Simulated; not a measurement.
# Predicting a coupling of CoO from a short series in U

One exchange coupling of CoO was computed for several values of U. Fit a simple law to all rows but one, and predict the row left out.

Main program and level: unnamed code; PBEsol with U = 3.5 eV on Co d; plane-wave spin-polarised DFT, collinear, PAW, exchange couplings from one run's states; PAW set soft_1.

In doubt: couplings from runs with rigid moments are approximate, which bears on exchange couplings and what follows from them.

### 1. The structure

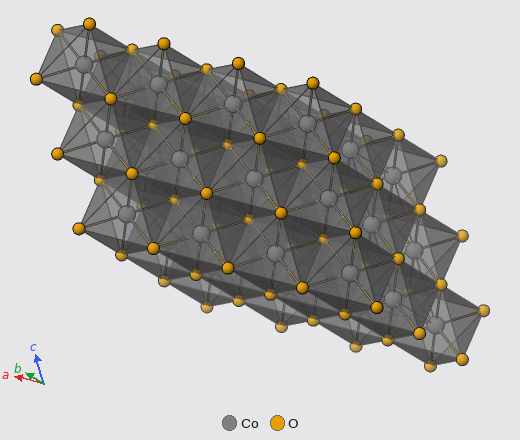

Start, viewed from a free direction; cobalt grey, oxygen orange. 3×2×1 cells are drawn. Some periodic images of atoms are drawn too.

### 2. The reference run

Input file input.yaml:

```yaml
crystal:
  lattice:
    - [0.0, 2.1315, 2.1315]
    - [2.1315, 0.0, 2.1315]
    - [4.263, 4.263, 0.0]
  atoms:
    - { symbol: Co, position: [0.0, 0.0, 0.0], spin: 2.5 }
    - { symbol: Co, position: [0.0, 0.0, 0.5], spin: -2.5 }
    - { symbol: O, position: [0.5, 0.5, 0.25] }
    - { symbol: O, position: [0.5, 0.5, 0.75] }
magnetization:
  spin_polarized: true
kpoints:
  mp_grid: { grid: [12, 12, 6] }
  band_path:
    path:
      - [0.0, 0.0, 0.0]
      - [0.0, 0.0, -0.5]
      - [0.3125, 0.625, 0.125]
      - [0.3125, 0.6875, 0.5]
      - [0.5, 0.5, 0.5]
      - [0.0, 0.0, 0.0]
      - [0.34375, 0.6875, 0.6875]
    npoints: 11
hamiltonian:
  xc: pbesol
  hubbard:
    sites: [{ species: Co, l: d, u_eff: 3.5, starting_ns: occupation_matrices }]
    projectors: ortho-atomic
  pseudopotentials: { kind: paw, paw: { folder: soft_1 }, xc_functional: pbe }
scf:
  occupations: { method: fermi_dirac, width: 0.05 }
  lower_state_search: "off"
output:
  write_bands: true
  eigenstates:
    nscf_kmesh: { grid: [12, 12, 6] }
    top_band: c46
    exchange_couplings: { magnetic: [{ species: Co }], moments: rigid }
checkpoint:
  read: ground.run
```

Run with:

```sh
> dft run input.yaml --threads 4 --pin off --max-ram 8192MiB --backend cpu --events-out ev --progress --plain --runs-dir out
```

Numbers of over 12 decimals in the logs are rounded to 6 here.

The program printed:

```text
[...]
k-point 1 ↑: bands = [... 19 lower, 11.3657, 11.6689, 11.8820, 12.3555, 15.0178, 15.3636, 16.2019, 16.3205, ... 4 higher]
  k-point 2 ↑: bands = [... 19 lower, 11.6551, 11.7478, 12.2084, 12.3831, 14.9880, 16.0697, 16.1969, 16.4629, ... 4 higher]
  k-point 241 ↓: bands = [... 19 lower, 11.1338, 11.6011, 11.7786, 11.9961, 15.3730, 16.2331, 16.2535, 20.6805, ... 4 higher]
Occupation matrices written to <dir>
[key lines of the parts left out:]
SCF converged after 13 iterations
Magnetization: 0.0000 μB (23.0000 up, 23.0000 down)
Free energy (F): -11302.957465 eV
Fermi energy:    13.743235 eV
```

Elapsed: 37 s, on 4 threads of Arm Neoverse V2, shared host; peak memory 1.2 GiB.

The state is antiferromagnetic, the couplings are taken by the formula for rigid moments, and E = −Σ J_ij e_i·e_j over ordered pairs of unit vectors. The series follows the Co–Co pairs at 4.26 Å that are the strongest in this run. The other runs read the same saved state with another U_eff and converge it again.

### 3. The series

| U (eV) | J (meV) | mean-field temperature (K) | largest moment (μB) | cheapest rotation on the mesh | gap |
| --- | --- | --- | --- | --- | --- |
| 0 | -13.2 | 652 | 2.36 | not negative | none |
| 1.75 | -10.26 | 563 | 2.45 | negative | open |
| 2.62 | ? | ? | ? | ? | ? |
| 3.5 | -8.239 | 432 | 2.52 | negative | open |
| 4.38 | -7.237 | 376 | 2.55 | negative | open |
| 5.25 | -6.304 | 325 | 2.58 | negative | open |

The cheapest rotation is the lowest energy of a small turn of the moments; a negative one marks a state that is not the lowest by its couplings. Wanted: J at U = 2.62 eV.

### 4. The fit

As a first guess: antiferromagnetic exchange by virtual hops, direct or through an anion, goes as t²/(U + Δ) in its simplest form, with a hopping t and an offset Δ that U does not change. Then 1/|J| is a straight line in U: 1/|J| = a + b U.

| x = U | y = 1/\|J\| | x − x̄ | y − ȳ | fit |
| --- | --- | --- | --- | --- |
| 0 | 0.07576 | -2.98 | -0.0425 | 0.07251 |
| 1.75 | 0.09747 | -1.23 | -0.0208 | 0.09943 |
| 3.5 | 0.1214 | 0.524 | 0.00309 | 0.1263 |
| 4.38 | 0.1382 | 1.40 | 0.0199 | 0.1399 |
| 5.25 | 0.1586 | 2.27 | 0.0403 | 0.1533 |

With x̄ = 2.976 and ȳ = 0.1183, least squares gives b = Σ(x − x̄)(y − ȳ)/Σ(x − x̄)² = 0.01538 and a = ȳ − b x̄ = 0.07251. At x = 2.62 the line gives y = 0.1128, so J = -8.86 meV.

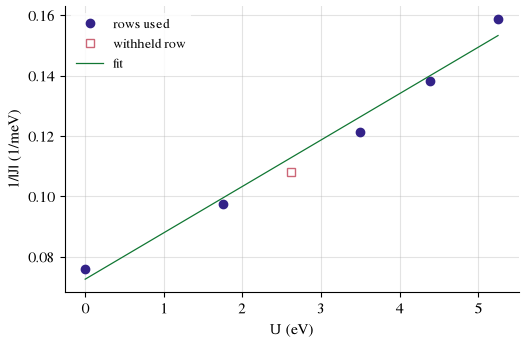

The straight-line fit, with the withheld run beside it.

### 5. Results

```json
{
 "J predicted by the fit": "-8.86 meV",
 "J of the withheld run": "-9.27 meV",
 "mean-field temperature of the withheld run": "495 K",
 "largest moment of the withheld run": "2.49 μB",
 "its cheapest rotation and gap": "negative, open"
}
```

The fit predicts -8.86 meV, and the withheld run gave -9.27 meV: a miss of 4.4 %. The line holds the rows used within 5 % of J. No offset Δ is read from this fit. A straight line in J itself holds these rows as well or better (within 4 %), so the series does not single out the hopping form. In 6 of the 6 runs the program gave no Tyablikov temperature (mean unsettled and state not lowest). Where the cheapest rotation is negative the state is not the lowest by its own couplings, or nearly so, and the mean-field temperature can be that of another order; the fit is made on J alone. At constrained moments the reference run gives -7.46 meV for these pairs.

What this leaves open: Couplings at rigid moments can miss size and sign. Temperatures are mean-field values for classical spins, which lie above the model's own transition. Against total energies, these couplings put the other orders at 94 meV («ferro +», self-consistent 89) and 98 meV («antiferro q=(0,1/2,1/2) +−», self-consistent 109) a magnetic atom above «antiferro q=(0,0,1/2) +−» (free energies at a smearing of 0.05 eV; pairs out to 9.0 Å, the last 1 Å of which moves the sums by up to 0.16 meV; q in fractions of the reciprocal vectors of the smallest cell). The cell is a database entry; whether it is the phase that this substance takes at low temperature was not checked, so the results belong to this structure alone. The program's own search for lower states was off in the run that this rests on.

[Logs and program files are shortened in this print: banners, set-up blocks, solver, clock and traceback lines can be left out without a mark of their own.]

[Logs are printed without paths, hosts, clocks, repeated set-up lines and the standing remarks that a program may print on its own settings, such as how far it seeks lower states.]

[Hosts, paths, dates, database ids (printed as entryN), source tags and the programs' standing remarks are cut or masked in the printed files.]

[Where a cell is said to come from a database of computed structures, the database is the Materials Project.]
